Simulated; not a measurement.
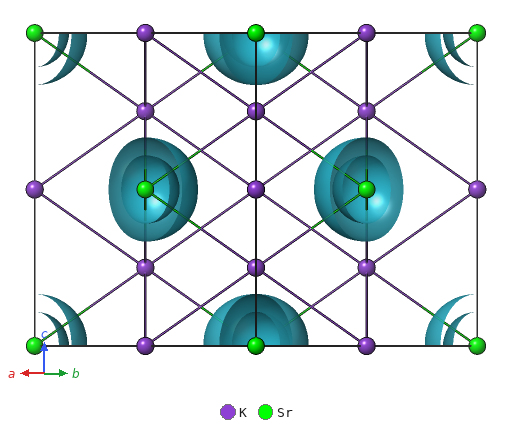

K3Sr. Bonding charge density, ρ(crystal) − Σ ρ(neutral atoms): cyan surfaces at −0.004, none at +0.004 e/Å³, in the conventional cell seen along [110] (the regions close to the nuclei are left out). Cores are masked to 1.0 Å (K) and 1.0 Å (Sr).

Space group Fm-3m. The cell comes from a database of computed structures, not from a measurement.

Theory: DFT PBEsol, scalar-relativistic, plane waves, PAW.

Core electrons are frozen (PAW), so the fields are smoothed inside the atomic spheres.

Where does charge go when the atoms form this crystal?

Over the whole cell, outside the masked cores, the largest gain, 0.004 e/Å³, lies 2.7 Å from a potassium nucleus and 2.9 Å from a strontium one, and the largest loss, 0.007 e/Å³, lies 1.4 Å from a strontium nucleus. The rearranged charge, half the integral of |Δρ|, is about 0.08 e an atom.

The run took 26 s on 1 thread of Intel(R) Xeon(R) Platinum 8559C (Emerald Rapids), with other jobs on the host, peak memory 0.63 GiB.
